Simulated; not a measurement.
# AgP2 (P2_1/c): the host for defect calculations, part 3 of 4

Before any defect goes in: AgP2 (P2_1/c) at rest, and how it screens a charge.

Plane-wave PAW DFT, PBEsol; relaxation of the host's cell and atoms; PAW set soft_1 (the session's first sound run).

So far. Step 3 (Dielectric tensors of the host): The principal values of the electronic dielectric tensor are 14.68, 15.66 and 16.76. The principal values of the static dielectric tensor are 15.10, 16.14 and 17.80.

### Step 6. Defect free supercell relaxed from its symmetric sites

This cell, the one that will hold the defects, is built from the relaxed host. Its coarser k-points can move the atoms a little, so it is relaxed from the symmetric sites, as the reference for the test of stability.

This step: plane-wave PAW DFT, PBEsol; relaxation of the defect-free supercell from its symmetric sites; PAW set soft_1.

pristine.symmetric/input.yaml reads:

```yaml
crystal:
  lattice:
    - [6.1430547817, 5.0205422291, -0.0109560041]
    - [-6.1430547817, 5.0205422291, 0.0109560041]
    - [-3.0975426379, 0.0, 7.1125505358]
  atoms:
    - { symbol: Ag, position: [0.4524991332, 0.5935153437, 0.0998920784] }
    - { symbol: Ag, position: [0.9524991332, 0.0935153437, 0.0998920784] }
    - { symbol: Ag, position: [0.3435153437, 0.2024991332, 0.4001079216] }
    - { symbol: Ag, position: [0.8435153437, 0.7024991332, 0.4001079216] }
    - { symbol: Ag, position: [0.0475008668, 0.9064846563, 0.9001079216] }
    - { symbol: Ag, position: [0.5475008668, 0.4064846563, 0.9001079216] }
    - { symbol: Ag, position: [0.1564846563, 0.2975008668, 0.5998920784] }
    - { symbol: Ag, position: [0.6564846563, 0.7975008668, 0.5998920784] }
    - { symbol: P, position: [0.4967745283, 0.9053277747, 0.9181104035] }
    - { symbol: P, position: [0.9967745283, 0.4053277747, 0.9181104035] }
    - { symbol: P, position: [0.1553277747, 0.7467745283, 0.5818895965] }
    - { symbol: P, position: [0.6553277747, 0.2467745283, 0.5818895965] }
    - { symbol: P, position: [0.0032254717, 0.5946722253, 0.0818895965] }
    - { symbol: P, position: [0.5032254717, 0.0946722253, 0.0818895965] }
    - { symbol: P, position: [0.3446722253, 0.7532254717, 0.4181104035] }
    - { symbol: P, position: [0.8446722253, 0.2532254717, 0.4181104035] }
    - { symbol: P, position: [0.2479621415, 0.5195532828, 0.3026203875] }
    - { symbol: P, position: [0.7479621415, 0.0195532828, 0.3026203875] }
    - { symbol: P, position: [0.2695532828, 0.9979621415, 0.1973796125] }
    - { symbol: P, position: [0.7695532828, 0.4979621415, 0.1973796125] }
    - { symbol: P, position: [0.2520378585, 0.9804467172, 0.6973796125] }
    - { symbol: P, position: [0.7520378585, 0.4804467172, 0.6973796125] }
    - { symbol: P, position: [0.2304467172, 0.5020378585, 0.8026203875] }
    - { symbol: P, position: [0.7304467172, 0.0020378585, 0.8026203875] }
basis:
  ecutwfc: 420
  xc_grid: 2
hamiltonian:
  xc: pbesol
  pseudopotentials: { kind: paw, paw: { folder: soft_1 }, xc_functional: pbe }
kpoints:
  mp_grid: { grid: [1, 1, 1], shift: [0.25, 0.25, 0.25] }
scf:
  occupations: { method: fermi_dirac, width: 0.01 }
  max_iter: 80
output:
  forces: true
relax:
  f_tol: 0.01
  max_steps: 60
  escape_saddle: false
checkpoint:
  write: "../pristine.symmetric.run"
  compress: false
  write_wavefunctions: false
  write_every: 100000
```

Command:

```console
dft run input.yaml --threads 4 --pin off --max-ram 15073MiB --backend cpu --events-out ev --progress --plain --runs-dir out
```

Numbers of over 12 decimals in the logs are rounded to 6 here.

Output:

```text
[...]
Crystal: 24 atoms, lattice volume = 438.382 Å³
Basis set: ecut = 420 eV, 8585 PW (Γ), exchange–correlation on 108×108×108 points (8 copies of the dense FFT grid, shifted against one another)
Bands: 140, of which v1, the nominal top of the filled ones, is band 116 counted from 1 (115 counted from 0)
Symmetry: 4 space group operations
k-points: 1
[...]
SCF iter   1: F=—  HF=-72023.025109 eV  |F-HF|=—  |Δ(HF+E_count)|=         —  Δρ=4.98e-2  dr2=1.03e1  ethr=3.10e-3  ⟨swp⟩=8.0  Hψ=628  notcnv=0  defer=5
[...]
SCF iter   8: F=-72020.430238 eV  HF=-72020.430238 eV  |F-HF|=3.94e-7  |Δ(HF+E_count)|=   9.83e-6  Δρ=1.97e-5  dr2=2.35e-6  ethr=1.08e-9  ⟨swp⟩=3.0  Hψ=659  notcnv=0
SCF 1 converged in 8 iterations: F = -72020.430238 eV  dr2 = 2.35e-6
[...]
relax step   1: F+E_penalty+E_count = -72020.43023822 eV  Δ(F+E_penalty+E_count) = +0.000e0 eV  max|allowed force component| = 3.559e-1 eV/Å  Δτ_max = 0.0000 Å  (8 SCF iters, dr2 threshold 2.50e-6 eV, accepted)
[...]
relax step   2: F+E_penalty+E_count = -72020.52125823 eV  Δ(F+E_penalty+E_count) = -9.102e-2 eV  max|allowed force component| = 1.625e-1 eV/Å  Δτ_max = 0.0392 Å  (6 SCF iters, dr2 threshold 7.92e-6 eV, accepted)
relax step   3: F+E_penalty+E_count = -72020.56402029 eV  Δ(F+E_penalty+E_count) = -4.276e-2 eV  max|allowed force component| = 6.505e-2 eV/Å  Δτ_max = 0.0623 Å  (7 SCF iters, dr2 threshold 1.65e-6 eV, accepted)
relax step   4: F+E_penalty+E_count = -72020.57071030 eV  Δ(F+E_penalty+E_count) = -6.690e-3 eV  max|allowed force component| = 5.169e-2 eV/Å  Δτ_max = 0.0258 Å  (6 SCF iters, dr2 threshold 6.78e-7 eV, accepted)
relax step   5: F+E_penalty+E_count = -72020.57206647 eV  Δ(F+E_penalty+E_count) = -1.356e-3 eV  max|allowed force component| = 1.538e-2 eV/Å  Δτ_max = 0.0176 Å  (6 SCF iters, dr2 threshold 4.28e-7 eV, accepted)
relax step   6: F+E_penalty+E_count = -72020.56654337 eV  Δ(F+E_penalty+E_count) = +5.523e-3 eV  max|allowed force component| = 6.105e-2 eV/Å  Δτ_max = 0.0279 Å  (7 SCF iters, rejected (line search))
SCF iter   1: F=—  HF=-72020.573438 eV  |F-HF|=—  |Δ(HF+E_count)|=         —  Δρ=1.33e-3  dr2=5.62e-3  ethr=2.29e-5  ⟨swp⟩=6.0  Hψ=396  notcnv=0  defer=20
[...]
SCF iter   7: F=-72020.572298 eV  HF=-72020.572298 eV  |F-HF|=6.77e-8  |Δ(HF+E_count)|=   4.71e-8  Δρ=4.52e-6  dr2=9.41e-8  ethr=4.31e-11  ⟨swp⟩=5.0  Hψ=524  notcnv=0
SCF 7 converged in 7 iterations: F = -72020.572298 eV  dr2 = 9.41e-8
relax step   7: F+E_penalty+E_count = -72020.57229799 eV  Δ(F+E_penalty+E_count) = -2.315e-4 eV  max|allowed force component| = 3.183e-3 eV/Å  Δτ_max = 0.0029 Å  (7 SCF iters, accepted)
SCF converged after 7 iterations
Free energy (F): -72020.572298 eV
[...]
Internal energy: -72020.572298 eV  (E = F + TS)
E sigma→0 (E₀):  -72020.572298 eV
Fermi energy:    10.812827 eV
[...]
--- Forces (eV/Å), atoms counted from 1 ---
  atom   1  Ag     0.00182637    -0.00129131    -0.00168125
  atom   2  Ag     0.00182637    -0.00129131    -0.00168125
  atom   3  Ag     0.00008145     0.00081006    -0.00086957
  atom   4  Ag     0.00008145     0.00081006    -0.00086957
  atom   5  Ag    -0.00182637     0.00129131     0.00168125
  atom   6  Ag    -0.00182637     0.00129131     0.00168125
  atom   7  Ag    -0.00008145    -0.00081006     0.00086957
  atom   8  Ag    -0.00008145    -0.00081006     0.00086957
  atom   9  P      0.00100658     0.00062996    -0.00206419
  atom  10  P      0.00100658     0.00062996    -0.00206419
  atom  11  P      0.00080422    -0.00254193    -0.00220121
  atom  12  P      0.00080422    -0.00254193    -0.00220121
  atom  13  P     -0.00100658    -0.00062996     0.00206419
  atom  14  P     -0.00100658    -0.00062996     0.00206419
  atom  15  P     -0.00080422     0.00254193     0.00220121
  atom  16  P     -0.00080422     0.00254193     0.00220121
  atom  17  P      0.00080435     0.00074839    -0.00289486
  atom  18  P      0.00080435     0.00074839    -0.00289486
  atom  19  P      0.00132913     0.00263248    -0.00318342
  atom  20  P      0.00132913     0.00263248    -0.00318342
  atom  21  P     -0.00080435    -0.00074839     0.00289486
  atom  22  P     -0.00080435    -0.00074839     0.00289486
  atom  23  P     -0.00132913    -0.00263248     0.00318342
  atom  24  P     -0.00132913    -0.00263248     0.00318342
  max |Σ_I F_I| component: 1.73e-18 eV/Å
--- Relaxed structure (7 steps of the walk, 6 accepted, 0 SCFs on fresh bases) ---
  F+E_penalty+E_count = -72020.57229799 eV   max|allowed force component| = 3.183e-3 eV/Å
  atoms:
    - { symbol: Ag, position: [0.470185, 0.600016, 0.105205] }
    - { symbol: Ag, position: [0.970185, 0.100016, 0.105205] }
    - { symbol: Ag, position: [0.334903, 0.191887, 0.399353] }
    - { symbol: Ag, position: [0.834903, 0.691887, 0.399353] }
    - { symbol: Ag, position: [0.029815, 0.899984, 0.894795] }
    - { symbol: Ag, position: [0.529815, 0.399984, 0.894795] }
    - { symbol: Ag, position: [0.165097, 0.308113, 0.600647] }
    - { symbol: Ag, position: [0.665097, 0.808113, 0.600647] }
    - { symbol: P, position: [0.491794, 0.907455, 0.916335] }
    - { symbol: P, position: [0.991794, 0.407455, 0.916335] }
    - { symbol: P, position: [0.150504, 0.752070, 0.577451] }
    - { symbol: P, position: [0.650504, 0.252070, 0.577451] }
    - { symbol: P, position: [0.008206, 0.592545, 0.083665] }
    - { symbol: P, position: [0.508206, 0.092545, 0.083665] }
    - { symbol: P, position: [0.349496, 0.747930, 0.422549] }
    - { symbol: P, position: [0.849496, 0.247930, 0.422549] }
    - { symbol: P, position: [0.254143, 0.516264, 0.301135] }
    - { symbol: P, position: [0.754143, 0.016264, 0.301135] }
    - { symbol: P, position: [0.277392, 0.993390, 0.198306] }
    - { symbol: P, position: [0.777392, 0.493390, 0.198306] }
    - { symbol: P, position: [0.245857, 0.983736, 0.698865] }
    - { symbol: P, position: [0.745857, 0.483736, 0.698865] }
    - { symbol: P, position: [0.222608, 0.506610, 0.801694] }
    - { symbol: P, position: [0.722608, 0.006610, 0.801694] }
```

Wall time 10 s (4 threads of Arm Neoverse V1, shared host); peak memory 0.65 GiB.

The steps of the relaxation:

```csv
step,energy less that of the first step (eV),largest force component (eV/Å)
1,0.0000,0.3559
2,-0.0910,0.1625
3,-0.1338,0.0650
4,-0.1405,0.0517
5,-0.1418,0.0154
6,-0.1363,0.0610
7,-0.1421,0.0032
```

Relaxation step 6 was tried and not accepted.

The run keeps the 4 symmetry operations that it works with, so distortions that break them were not tested.

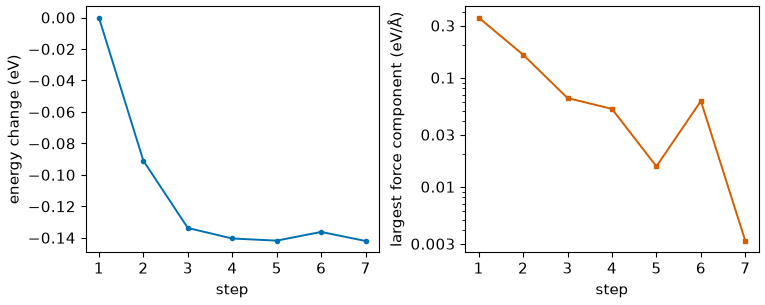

Energy and largest force along the relaxation.

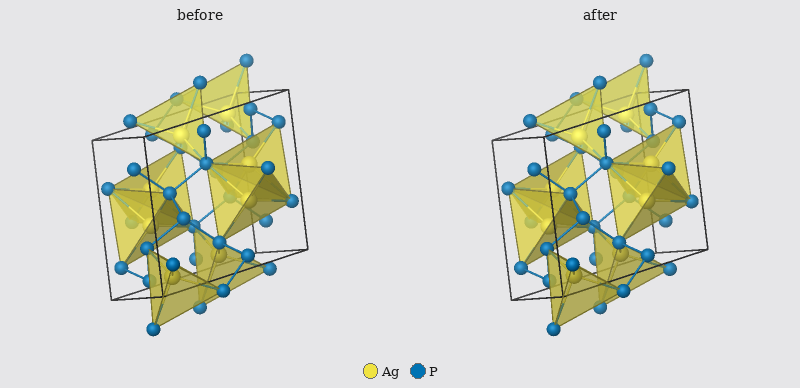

The structure before and after the relaxation, drawn at the same scale.

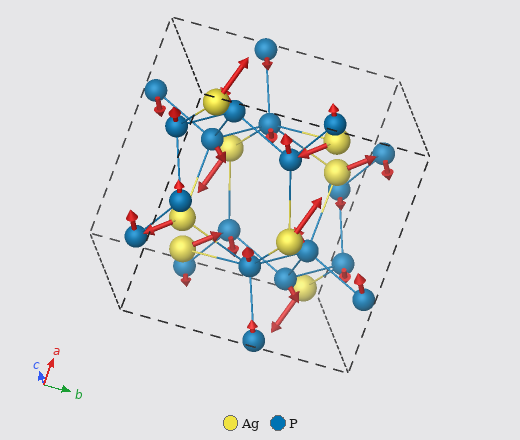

Displacements in the relaxation, exaggerated; the longest in the cell stands for 0.14 Å. Some periodic images of atoms are drawn too.

The atoms that moved most (Å):

```csv
atom,dx,dy,dz,length
Ag5,-0.052,-0.121,-0.038,0.137
Ag2,0.052,0.121,0.038,0.137
Ag1,0.052,0.121,0.038,0.137
Ag6,-0.052,-0.121,-0.038,0.137
Ag4,0.015,-0.097,-0.005,0.098
Ag8,-0.015,0.097,0.005,0.098
Ag7,-0.015,0.097,0.005,0.098
Ag3,0.015,-0.097,-0.005,0.098
```

Final coordinates:

```
Ag P
1.0
     6.14305    5.02054   -0.01096
    -6.14305    5.02054    0.01096
    -3.09754    0.00000    7.11255
Ag P
8 16
Direct
  0.47019 0.60002 0.10520
  0.97019 0.10002 0.10520
  0.33490 0.19189 0.39935
  0.83490 0.69189 0.39935
  0.02981 0.89998 0.89480
  0.52981 0.39998 0.89480
  0.16510 0.30811 0.60065
  0.66510 0.80811 0.60065
  0.49179 0.90745 0.91634
  0.99179 0.40745 0.91634
  0.15050 0.75207 0.57745
  0.65050 0.25207 0.57745
  0.00821 0.59255 0.08366
  0.50821 0.09255 0.08366
  0.34950 0.74793 0.42255
  0.84950 0.24793 0.42255
  0.25414 0.51626 0.30114
  0.75414 0.01626 0.30114
  0.27739 0.99339 0.19831
  0.77739 0.49339 0.19831
  0.24586 0.98374 0.69886
  0.74586 0.48374 0.69886
  0.22261 0.50661 0.80169
  0.72261 0.00661 0.80169
```

The relaxation ends 5.9 meV an atom lower, with a largest force component of 0.0032 eV/Å.

[end of part 3 of 4]

[Logs are printed without paths, hosts, clocks, repeated set-up lines and the standing remarks that a program may print on its own settings, such as how far it seeks lower states.]

[Hosts, paths, dates, database ids (printed as entryN), source tags and the programs' standing remarks are cut or masked in the printed files.]

[Runs of the host that timed out are not shown.]

[For some hosts the program warned that the k-mesh of the response run may be too coarse for force constants and the static dielectric constant; such warnings are not always shown.]

[The program warned that the k-mesh of a response run behind this text may be too coarse: force constants, and the static dielectric constant and all else formed from them, are not shown converged.]
